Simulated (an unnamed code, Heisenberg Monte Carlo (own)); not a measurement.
# From J_ij to an ordering temperature, by hand: LuCr2Si2

Given the computed couplings of LuCr2Si2, work out by hand what they imply, and check the program's own numbers.

Method: PBEsol; plane-wave spin-polarised DFT, collinear, PAW, exchange couplings from one run's states; PAW set soft_1, in the unnamed code.

In doubt: couplings from runs with rigid moments are approximate, which bears on exchange couplings and what follows from them.

### 1. Set-up

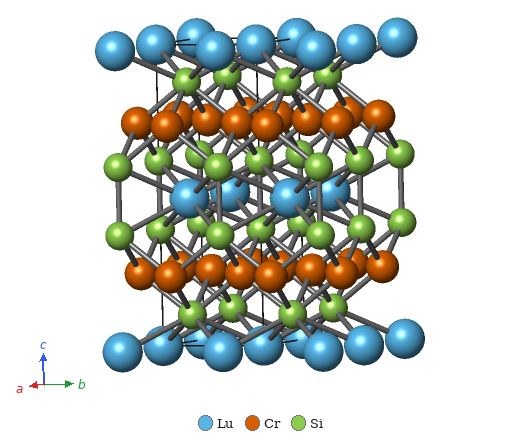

The cell as given, slightly off an axis (lutetium blue, chromium orange, silicon green). 2×2×1 cells are drawn. This picture shows the conventional cell, with its axes. Some periodic images of atoms are drawn too.

### 2. The couplings

The input, input.yaml:

```yaml
crystal:
  lattice:
    - [-1.90475, 1.90475, 5.304773]
    - [1.90475, -1.90475, 5.304773]
    - [1.90475, 1.90475, -5.304773]
  atoms:
    - { symbol: Lu, position: [0.0, 0.0, 0.0] }
    - { symbol: Cr, position: [0.75, 0.25, 0.5], spin: 1.5 }
    - { symbol: Cr, position: [0.25, 0.75, 0.5], spin: -1.5 }
    - { symbol: Si, position: [0.613472, 0.613472, 0.0] }
    - { symbol: Si, position: [0.386528, 0.386528, 0.0] }
magnetization:
  spin_polarized: true
kpoints:
  mp_grid: { grid: [14, 14, 14] }
  band_path:
    path:
      - [0.0, 0.0, 0.0]
      - [0.0, 0.0, 0.5]
      - [0.25, 0.25, 0.25]
      - [0.0, 0.5, 0.0]
      - [0.0, 0.0, 0.0]
      - [0.5, 0.5, -0.5]
      - [0.2822316371, 0.7177683629, -0.2822316371]
    npoints: 11
hamiltonian:
  xc: pbesol
  pseudopotentials: { kind: paw, paw: { folder: soft_1 }, xc_functional: pbe }
scf:
  occupations: { method: fermi_dirac, width: 0.1 }
  lower_state_search: "off"
output:
  write_bands: true
  eigenstates:
    nscf_kmesh: { grid: [14, 14, 14] }
    top_band: c62
    exchange_couplings: { magnetic: [{ species: Cr }] }
checkpoint:
  read: ground.run
```

Started as:

```console
$ dft run input.yaml --threads 4 --pin off --max-ram 8192MiB --backend cpu --events-out ev --progress --plain --runs-dir out
```

Numbers of over 12 decimals in the logs are rounded to 6 here.

The program printed:

```text
[...]
k-point 0 ↑: bands = [... 27 lower, 13.7723, 13.7723, 14.0645, 14.8416, 15.2571, 15.2571, 16.0786, 17.0156, ... 4 higher]
  k-point 1 ↑: bands = [... 27 lower, 13.6453, 13.8038, 14.1001, 14.9206, 15.1954, 15.2455, 16.0118, 16.4650, ... 4 higher]
  k-point 2 ↑: bands = [... 27 lower, 13.6224, 13.8294, 14.2079, 14.9532, 15.0030, 15.0369, 15.8473, 15.8569, ... 4 higher]
  k-point 243 ↓: bands = [... 27 lower, 13.4556, 13.4556, 13.5769, 15.6429, 15.6429, 15.9999, 16.6361, 17.0324, ... 4 higher]
[key lines of the parts left out:]
SCF converged after 3 iterations
Magnetization: -0.0000 μB (30.5000 up, 30.5000 down)
Free energy (F): -22555.907256 eV
Fermi energy:    14.531818 eV
```

The job ended after 4.5 min (4 threads of Arm Neoverse V2, shared host; peak memory 2.1 GiB; 16 min of CPU time).

No rotation is typed; constrained moments failed or did not fit here, and the run fell back to rigid ones.

This run about the antiferromagnetic state, at rigid moments, gave the couplings below. The convention is E = −Σ J_ij e_i·e_j over ordered pairs of unit vectors, so every pair counts twice and J > 0 favours parallel moments. The Cr atoms that carry the moments see the same couplings, so one of them stands for all; s is +1 for neighbours whose moment is parallel in this state and −1 for opposed ones.

| distance (Å) | neighbours z | s | J (meV) |
| --- | --- | --- | --- |
| 2.69 | 4 | -1 | -17.9 |
| 3.81 | 4 | +1 | 5.16 |
| 5.30 | 2 | -1 | -0.111 |
| 5.39 | 4 | +1 | 0.556 |
| 5.95 | 8 | +1 | 1.28 |
| 6.02 | 8 | -1 | 0.206 |
| 6.53 | 4 | -1 | -1.44 |
| 6.53 | 4 | -1 | -3.11 |
| 7.56 | 8 | -1 | -0.104 |
| 7.62 | 4 | +1 | 0.455 |

Shells beyond 7.62 Å are left out: from this cut on the running sum stays, over the next shells, within 2.5 % of the sum out to 11.4 Å, so closeness to the program's value is partly built in; the exercise shows the formula.

### 3. The molecular field

In mean field each spin sees h = 2 J₀ m along its own direction, with J₀ = Σ z s J (the 2 comes from counting each pair twice). For classical unit spins m = coth x − 1/x with x = h/k_BT, which is x/3 for small x, so order sets in at k_BT = 2 J₀/3.

| distance (Å) | z × s × J | term (meV) | running J₀ (meV) | 2 J₀/3k_B (K) |
| --- | --- | --- | --- | --- |
| 2.69 | 4 × (-1) × (-17.9) | 71.6 | 71.6 | 554 |
| 3.81 | 4 × (+1) × (5.16) | 20.6 | 92.2 | 714 |
| 5.30 | 2 × (-1) × (-0.111) | 0.222 | 92.5 | 715 |
| 5.39 | 4 × (+1) × (0.556) | 2.22 | 94.7 | 733 |
| 5.95 | 8 × (+1) × (1.28) | 10.2 | 105 | 812 |
| 6.02 | 8 × (-1) × (0.206) | -1.65 | 103 | 799 |
| 6.53 | 4 × (-1) × (-1.44) | 5.76 | 109 | 844 |
| 6.53 | 4 × (-1) × (-3.11) | 12.4 | 121 | 940 |
| 7.56 | 8 × (-1) × (-0.104) | 0.832 | 122 | 946 |
| 7.62 | 4 × (+1) × (0.455) | 1.82 | 124 | 960 |

With k_B = 0.08617 meV/K: T = 2 × 124.1 / (3 × 0.08617) = 960 K. The program, summing all shells, gives 973 K.

### 4. Energies of other orders

The energy of a collinear order is −Σ z s J a spin, with the signs s of that order. Summed by program over every pair out to 11.4 Å, against the free energies of self-consistent runs at a smearing of 0.1 eV (meV a magnetic atom, above «antiferro +−»; q in fractions of the reciprocal vectors of the smallest cell):

| typed order | from the couplings | self-consistent | largest moment (μB) |
| --- | --- | --- | --- |
| ferro ++ | 177 | 79.0 | 0.53 |
| antiferro q=(0,1/2,0) +−+− | 133 | 86.4 | 0.51 |

### 5. What came out

```json
{"J₀ from the table": "124 meV", "mean-field temperature by hand": "960 K", "mean-field temperature of the program": "973 K"}
```

The table gives J₀ = 124 meV and a mean-field temperature of 960 K, 1.3 % from the program's value. Summed by distance, the neighbours at 2.69 Å support the order most, with 71.6 meV. The couplings miss the energies of the other orders by up to 125 %; leaving out the last 1 Å of pairs moves the sums by up to 0.699 meV. Fluctuations lower the estimate: 745 K by Tyablikov, 723 K by Monte Carlo (own code), smoothed heat-capacity peak and 806 K by its susceptibility peak, against 973 K in mean field.

What this leaves open: In sibling runs with other settings (strain; 6 of 6 at rigid moments) the mean-field temperature, where this order stays the lowest by its couplings, runs from 435 to 1354 K. This exercise is set only for crystals whose listed pairs give the program's mean-field value within 4 %, so that agreement is no test of the method. Temperatures are for classical spins of fixed length. Couplings at rigid moments can miss size and sign. Moments collapsed or turned in other starts, so a Heisenberg model is a rough guide here. The cell is a computed entry of a database, at its computed volume; whether it is the phase that this substance takes at low temperature was not checked, so the results belong to this structure alone. The program's own search for lower states was off in the run that this rests on.

[Logs and program files are shortened in this print: banners, set-up blocks, solver, clock and traceback lines can be left out without a mark of their own.]

[Logs are printed without paths, hosts, clocks, repeated set-up lines and the standing remarks that a program may print on its own settings, such as how far it seeks lower states.]

[Hosts, paths, dates, database ids (printed as entryN), source tags and the programs' standing remarks are cut or masked in the printed files.]

[Where a cell is said to come from a database of computed structures, the database is the Materials Project.]
